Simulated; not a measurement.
# GaN (F-43m): In_Ga, q = +1, part 2 of 2

How does the lattice of GaN (F-43m) respond to In_Ga at charge +1, and which states lie at the filling edge? The model is a cell of 54 host atoms with 1 Ga taken out and 1 In put in.

Plane-wave PAW DFT, r2SCAN; relaxation and single points of a defect supercell at fixed charge in a uniform background.

So far: The starting structure; Relaxing the atoms, r2SCAN.

### Step 2. Relaxing the atoms, r2SCAN (continued)

Level of this step: plane-wave PAW DFT, r2SCAN; relaxation of all atoms of a defect supercell at fixed charge in a uniform background; PAW set soft_1.

Step by step:

```
step  energy less that of the first step (eV)  largest force component (eV/Å)
   1                                   0.0000                          3.5743
   2                                  -2.0345                          1.2072
   3                                  -2.4589                          0.0452
   4                                  -2.4589                          0.0456
   5                                  -2.4600                          0.0134
   6                                  -2.4601                          0.0041
   7                                  -2.4601                          0.0008
```

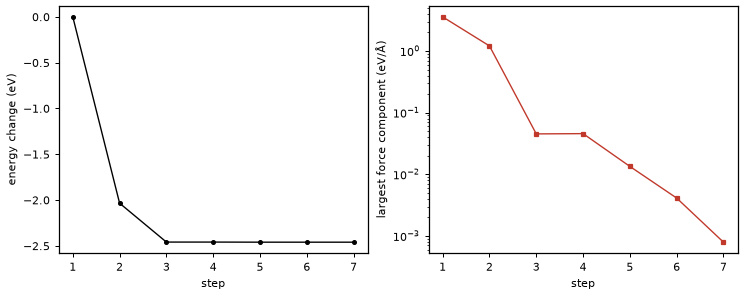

Energy and largest force along the relaxation.

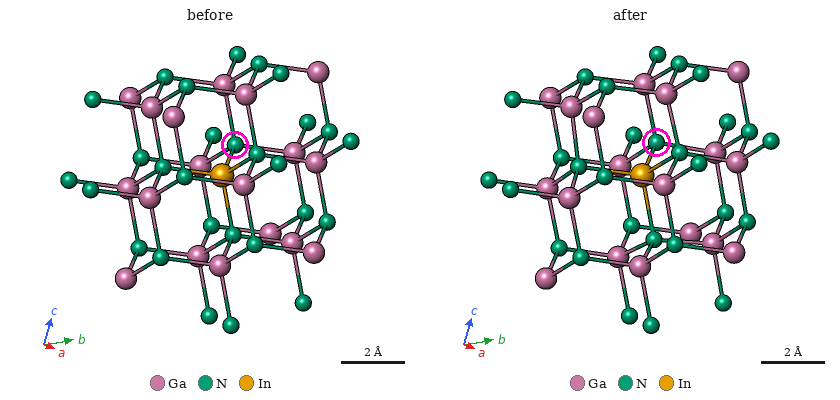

Before and after: the atoms that start within 5 Å of the centre. N18, which moves most, is ringed if it is among them.

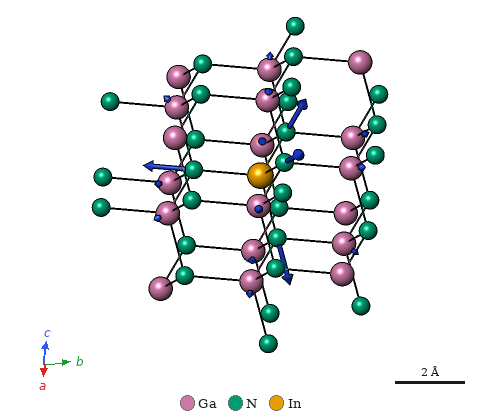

Displacements in the relaxation from the typed sites near the centre, exaggerated, the mean shift taken out; the longest in the cell stands for 0.15 Å.

The atoms that moved most (Å, from the sites as typed, ahead of the random displacement, the mean shift of all atoms taken out):

```
atom      dx      dy      dz  length
 N18   0.086  -0.089  -0.089   0.153
 N34  -0.087  -0.088   0.084   0.150
 N30  -0.087   0.084  -0.088   0.149
 N36   0.083   0.082   0.082   0.143
Ga53   0.001   0.021   0.021   0.030
Ga23   0.020   0.002   0.021   0.030
Ga31   0.020   0.021   0.002   0.030
Ga17   0.000  -0.020  -0.021   0.029
```

The largest force component ends at 0.0008 eV/Å, within the tolerance of 0.02 eV/Å. The energy fell by 2.46 eV, counted from the randomly displaced start.

Neighbours of In35 at the end:

```
atom  distance (Å)
 N36         2.089
 N30         2.097
 N34         2.098
 N18         2.101
Ga13         3.209
Ga51         3.209
 Ga5         3.209
Ga23         3.209
Ga31         3.209
Ga47         3.209
Ga53         3.209
Ga21         3.209
Ga25         3.210
Ga29         3.210
Ga33         3.210
Ga17         3.211
```

### Step 3. Single point on the relaxed structure

This run also reports how far each state near the gap is spread, and the spin density at the nuclei.

Input file qp1_M1.point/input.yaml:

```yaml
crystal:
  checkpoint: "../qp1_M1.relax.run"
  host: checkpoint
total_charge: 1
basis:
  ecutwfc: 500
  xc_grid: 2
hamiltonian:
  xc: r2scan
  pseudopotentials: { kind: paw, paw: { folder: soft_1 } }
kpoints:
  mp_grid: { grid: [2, 2, 2], shift: [0.5, 0.5, 0.5] }
magnetization:
  spin_polarized: true
  initial_magnetization: 1
  spin_locking: { lock_magnetization: hard }
scf:
  occupations: { method: fixed }
  max_iter: 100
output:
  forces: true
  eigenvalues: true
  charged_corrections:
    epsilon: 6.0
    static_epsilon: 10.56
    defect_position: [0.333333, 0.666667, 0.666667]
  eigenstates: { localisation: true }
  populations: true
  efg: {}
  band_densities: [{ bands: [v1, v1] }, { bands: [c1, c1] }]
  write_density: true
  write_potential: true
  volumetric_format: npy
checkpoint:
  read: "../qp1_M1.relax.run"
  write: "../qp1_M1.point.run"
  compress: false
  write_wavefunctions: false
  write_every: 100000
```

Command:

```sh
$ dft run input.yaml --threads 4 --pin off --max-ram 7536MiB --backend cpu --events-out ev --progress --plain --runs-dir out
```

Numbers of over 12 decimals in the logs are rounded to 6 here.

The program printed:

```text
[...]
crystal.checkpoint: the structure is that of <dir>, a `relax` run, at its step 7: its result, under r2scan at a charge of 1 e; 54 atoms read, 0 with a starting moment; crystal.structure_sha256 for this input is
In: output.efg is read without spin–orbit coupling, which moves field gradients at and beside such atoms by some per cent and up to a factor of two; PAW files take it under magnetization.noncollinear and magnetization.spin_orbit
[...]
Crystal: 54 atoms, lattice volume = 614.353 Å³
Basis set: ecut = 500 eV, 15593 PW (Γ), exchange–correlation on 144×144×144 points (8 copies of the dense FFT grid, shifted against one another)
Bands: 297, of which v1, the nominal top of the filled ones, is band 243 counted from 1 (242 counted from 0)
Symmetry: 1 space group operations
[...]
k-points: 4 of 8 (time reversal used)
[...]
Stability of the state it starts from, as read at its close in the collinear treatment: not read, because the mixer in use, unlike msr1, does not test its closes by its own steps (another_mixer); its run was given moments
Starting moments: Σ|m| = 1 μB on 54 of 54 sites; this step starts from the density that it was given
[...]
SCF iter   1: F=—  HF=-114591.572215 eV  |F-HF|=—  |Δ(HF+E_count)|=         —  Δρ=1.01e-6 (↑9.88e-7 ↓1.01e-6)  dr2=2.03e-8  dr2_τ=8.91e-11  dr2_m=1.22e-11  M=1.000 μB ∫|m|=1.246 μB  β_m=1.20  ethr=1.32e-11  ⟨swp⟩=3.0  Hψ=5850  notcnv=0
[...]
SCF iter   2: F=-114591.572215 eV  HF=-114591.572215 eV  |F-HF|=3.52e-9  |Δ(HF+E_count)|=   4.82e-9  Δρ=7.67e-7 (↑7.56e-7 ↓7.67e-7)  dr2=1.23e-8  dr2_τ=5.01e-11  dr2_m=4.23e-12  M=1.000 μB ∫|m|=1.246 μB  ethr=4.18e-12  ⟨swp⟩=5.0  Hψ=10153  notcnv=0
SCF 1 converged in 2 iterations: F = -114591.572215 eV  dr2 = 1.23e-8
[...]
this state was not tested for a lower state beside it, because the mixer in use, unlike msr1, does not test its closes by its own steps (another_mixer; see scf.mixing.algorithm and scf.lower_state_search)
SCF converged after 2 iterations
Magnetization: 1.0000 μB (243.0000 up, 242.0000 down)
Absolute magnetization: 1.2474 μB (∫|ρ↑−ρ↓|, with the PAW one-centre terms)
[...]
Per-site moments (μB) at R_I (Å): [(0.000787557, 0.802331), (0.026606, 0.802331), (0.000783936, 0.802716), [... 51 left out ...]
Free energy (F): -114591.572215 eV
[...]
Internal energy: -114591.572215 eV  (E = F + TS)
E sigma→0 (E₀):  -114591.572215 eV
Fermi energy:    9.587331 (↑ 9.502913, ↓ 9.587331) eV
[...]
--- Forces (eV/Å), atoms counted from 1 ---
  atom   1  Ga    -0.00021190     0.00038086    -0.00000560
  atom   2  N      0.00029763    -0.00035814     0.00006426
  [... 10 atoms left out ...]
  atom  13  Ga     0.00021594     0.00018569    -0.00002811
  [... 4 atoms left out ...]
  atom  18  N      0.00019943    -0.00069512    -0.00069649
  [... 6 atoms left out ...]
  atom  25  Ga    -0.00022825     0.00023034    -0.00015531
  [... 3 atoms left out ...]
  atom  29  Ga    -0.00010023    -0.00027314     0.00009604
  atom  30  N     -0.00011585     0.00012606    -0.00021376
  atom  31  Ga     0.00031158     0.00034026    -0.00004218
  [... 2 atoms left out ...]
  atom  34  N     -0.00019785    -0.00042528     0.00017992
  atom  35  In    -0.00007551     0.00086543     0.00057347
  atom  36  N     -0.00009081    -0.00001806    -0.00013001
  [... 10 atoms left out ...]
  atom  47  Ga    -0.00031251     0.00030815     0.00017942
  [... 7 atoms left out ...]
  max |Σ_I F_I| component: 4.91e-3 eV/Å
--- PAW observables at the nuclei: V_zz in 10²¹ V/m², potentials from the cell's mean, atoms counted from 1 ---
  [... 24 lines on atoms farther from the defect left out ...]
  atom  13  Ga V_zz =    -1.233760   η = 0.3575   by run symmetry: allowed
            electrostatic potential = -4135.509301 V   contact ρ = 191345.148091 e/Å³   contact ρ_s (e/Å³): all electrons -0.328250, valence -0.324916
  [... 8 lines on atoms farther from the defect left out ...]
  atom  18  N  V_zz =    -0.467411   η = 0.8674   by run symmetry: allowed
[...]
atom  25  Ga V_zz =    -1.280799   η = 0.1645   by run symmetry: allowed
[...]
atom  29  Ga V_zz =    -1.153788   η = 0.9721   by run symmetry: allowed
[...]
atom  30  N  V_zz =    -0.491306   η = 0.9426   by run symmetry: allowed
[...]
atom  31  Ga V_zz =    -1.365794   η = 0.7111   by run symmetry: allowed
[...]
atom  34  N  V_zz =    -0.481963   η = 0.9562   by run symmetry: allowed
[...]
atom  35  In V_zz =    -1.881410   η = 0.5027   by run symmetry: allowed
[...]
atom  36  N  V_zz =    -1.029122   η = 0.3157   by run symmetry: allowed
[...]
atom  47  Ga V_zz =    -1.274515   η = 0.2417   by run symmetry: allowed
[...]
--- Charged-cell corrections in eV (Makov–Payne, q = +1.000 e, ε = 6.000 of the electrons, 10.560 with the ions) ---
[...]
E_corr1          = +0.407697  (monopole, q²α_M/2εL)
  F Makov-Payne    = n/a  (the rows are of the electrons' constant alone; dft place-levels tells what screens the charge)
[...]
--- Band table (eV; the first three rows and the last of 8) ---
[...]
[... further k-points left out ...]
--- Löwdin populations: 54 sites ---
  site symbol       q [e]    m [muB]
     0     Ga     12.1488    -0.0051
     1      N      5.7866     0.0351
  [... 10 atoms left out ...]
    12     Ga     12.1526    -0.0075
  [... 4 atoms left out ...]
    17      N      5.8043     0.0797
  [... 6 atoms left out ...]
    24     Ga     12.1523    -0.0068
  [... 3 atoms left out ...]
    28     Ga     12.1523    -0.0068
    29      N      5.8071     0.0702
    30     Ga     12.1523    -0.0061
  [... 2 atoms left out ...]
    33      N      5.8064     0.0725
    34     In     11.9713    -0.0053
    35      N      5.8129     0.0501
  [... 10 atoms left out ...]
    46     Ga     12.1525    -0.0070
  [... 7 atoms left out ...]
  spilling = 0.001656 (of n_electrons = 485.000000)
--- Band densities, each state counted as filled ---
  window                                       electrons  max residual (eV)  cut levels
  bands: [v1, v1]                    1.000000 + 1.000000             1.0e-5           0
  bands: [c1, c1]                    1.000000 + 1.000000             1.1e-5           0
```

It took 2.1 min on 4 threads of Arm Neoverse V1, shared host; peak memory 4.8 GiB.

States next to the filling edge at the first k-point, on the run's own zero (eigenstates.tsv). The participation number counts the atoms that a state is spread over, of 54; bands count from 0.

```
spin  band  energy (eV)  occupation  participation  largest share on  share
down   236        8.869        1.00           18.0               N36   0.16
down   237        8.914        1.00           29.0               N16   0.07
down   238        8.924        1.00           28.6               N18   0.08
down   239        9.138        1.00           30.3               N30   0.08
down   240        9.155        1.00           30.5               N18   0.08
down   241        9.587        1.00           32.8               N30   0.06
down   242        9.606        0.00           32.6               N18   0.07
down   243       12.408        0.00           52.7              In35   0.03
down   244       14.098        0.00           43.1              In35   0.07
down   245       14.212        0.00           50.7              In35   0.04
down   246       14.288        0.00           50.3              Ga15   0.03
  up   237        8.834        1.00           21.4               N36   0.13
  up   238        8.835        1.00           26.8               N30   0.09
  up   239        9.038        1.00           32.6               N18   0.07
  up   240        9.055        1.00           32.1               N30   0.07
  up   241        9.484        1.00           34.9               N18   0.05
  up   242        9.503        1.00           34.6               N30   0.05
  up   243       12.381        0.00           52.7              In35   0.03
  up   244       14.077        0.00           41.3              In35   0.07
  up   245       14.201        0.00           50.6              In35   0.03
  up   246       14.283        0.00           50.2              Ga53   0.03
  up   247       14.284        0.00           50.2              Ga15   0.03
```

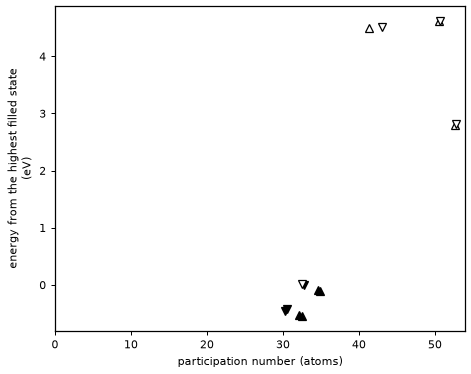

States next to the filling edge at the first k-point: energy against spread. Filled marks are occupied, open marks empty; triangles up and down are the spins.

Valence electrons by atom (Löwdin), nearest atoms first, with the excess over far atoms of the same element, which can also hold differences between inequivalent host sites (the log counts sites from 0):

```
atom  distance from the centre (Å)  electrons  excess
In35                          0.00     11.971       -
 N36                          2.09      5.813   0.026
 N30                          2.09      5.807   0.020
 N34                          2.10      5.806   0.020
 N18                          2.10      5.804   0.017
Ga25                          3.21     12.152   0.005
Ga47                          3.21     12.152   0.005
Ga29                          3.21     12.152   0.005
```

The largest moments in the atoms' spheres: N18 0.06, N34 0.05, N30 0.05, N50 0.05, N42 0.05, N20 0.04 μB.

Isotropic hyperfine couplings from the contact spin densities (Fermi contact term with core polarisation, no dipolar part), the largest:

```
atom  isotope  distance from the centre (Å)  contact spin density (e/Å³)  A (MHz)
In35    115In                          0.00                        -1.01   -147.9
Ga13     69Ga                          3.21                       -0.328    -52.3
 Ga5     69Ga                          3.21                       -0.324    -51.6
Ga51     69Ga                          3.21                       -0.318    -50.6
Ga47     69Ga                          3.21                       -0.310    -49.4
Ga17     69Ga                          3.21                       -0.302    -48.1
Ga21     69Ga                          3.21                       -0.299    -47.7
Ga25     69Ga                          3.21                       -0.296    -47.2
Ga33     69Ga                          3.21                       -0.287    -45.7
Ga49     69Ga                          5.51                       -0.285    -45.4
```

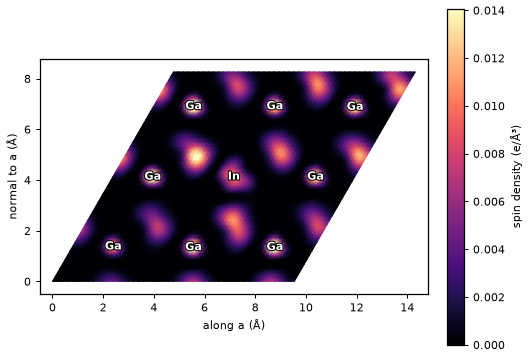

Spin density in the ac plane at fractional y = 0.667, through the centre, with atoms of Ga and In within 0.45 Å of it.

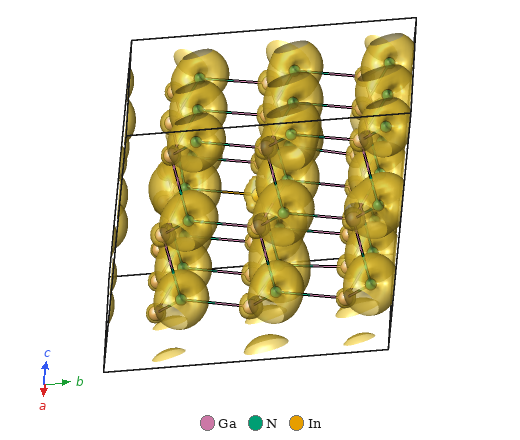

Surface of spin density = 0.005 e/Å³, which holds about 70 % of the integral of its size.

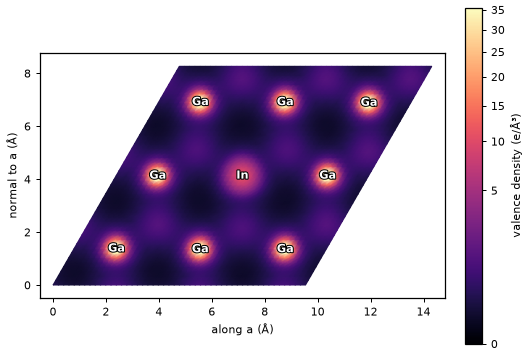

Valence density in the ac plane at fractional y = 0.667, through the centre, with atoms of Ga and In within 0.45 Å of it. It is the smooth field of the valence electrons, not physical close to the nuclei. The colour scale is stretched toward low values.

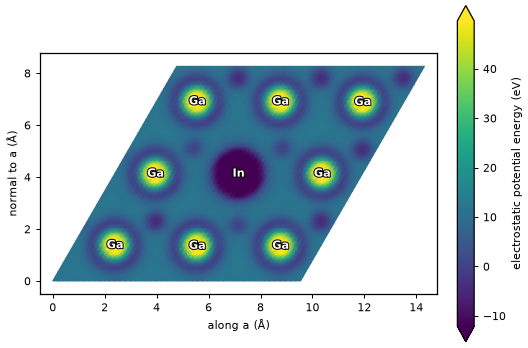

Electrostatic potential energy in the ac plane at fractional y = 0.667, through the centre, with atoms of Ga and In within 0.45 Å of it. With pseudopotentials it is smooth inside the atoms' cores, unlike the true potential.

From the caveats of place-levels on the r2SCAN run of this state at a 2×2×2 shifted mesh, each cut to its opening words:

- charge +1 (1 μB): it parts from the run at its places by a charge that spreads by about 2.7 Å along one vector (1.3 Å or more is wide), by its potential at epsilon 6, taken for [...]
- charge +1 (1 μB): a band-filling correction moves a carrier to the host's band edge, which changes its energy by -0.271 eV
- charge +1 (1 μB): its alignment with the host at atomic sites is doubtful: the mean over the far sites moves by +0.0511 eV from their farther parts to their nearer, more than [...]
- charge +1 (1 μB): filled levels lie above empty ones at the fixed electron count
- charge +1 (1 μB): flagged: stability check not made

### Step 4. Outcome

| Quantity | Value |
| --- | --- |
| charge | +1 |
| total moment | 1.00 μB, locked in the input |
| energy gained in the first finished relaxation of this state as set up | 2.46 eV, from the randomly displaced start |
| largest displacement from the ideal sites | 0.15 Å |
| neighbours of In35 | N 2.09, N 2.10, N 2.10, N 2.10, Ga 3.21, Ga 3.21, Ga 3.21, Ga 3.21, Ga 3.21, Ga 3.21, Ga 3.21, Ga 3.21, Ga 3.21, Ga 3.21 Å |
| move of In35 off its site | 0.00 Å |
| states at the filling edge | highest filled above lowest empty |
| largest moment in an atom's sphere | 0.06 μB on N18; 1 other comes within a tenth of that |

**Reading.** At charge +1 the cell relaxes by 2.46 eV from its start (a figure that depends in part on that start) in its first finished relaxation; after the last one (r2SCAN) atoms stand up to 0.15 Å from the ideal sites. place-levels (r2SCAN) holds charge +1 at 1 μB, and puts (+1/0) at -0.01 eV (with band filling) above the valence top, with a gap of 2.17 eV. The energy fell by 2.460 eV from the randomly displaced start; against the sites as typed, N18 ends farthest off, by 0.15 Å, once the mean shift is taken out. Against a neutral run at the same places, place-levels reads the difference in charge as wide (2.68 Å where it is widest against the cell, wide from 1.35 Å); the carrier so read can be that of either run. Under r2SCAN at a 2×2×2 shifted mesh, the highest filled level lies above the lowest empty one, over k-points or spin channels, which fixed occupations don't describe. Under r2SCAN at a 2×2×2 shifted mesh, the place-levels run that reads this state adds a band-filling term of -0.27 eV, which it does where it finds carriers beyond a band edge of the host. Under r2SCAN the spin or a carrier reads as spread out; as far as it is, those hyperfine couplings shrink as the cell grows and aren't those of a centre alone. Keep in mind: r2SCAN makes the gap too small and tends to spread out bound carriers; spin–orbit coupling, which can matter with heavy atoms, is left out.

[Logs are printed without paths, hosts, clocks, repeated set-up lines and the standing remarks that a program may print on its own settings, such as how far it seeks lower states.]

[Hosts, paths, dates, database ids (printed as entryN), source tags and the programs' standing remarks are cut or masked in the printed files.]

[A defect's name tells the site on which it was built; relaxed atoms can leave that site.]

[For some hosts the program warned that the k-mesh of the response run may be too coarse for force constants and the static dielectric constant; such warnings are not shown here.]
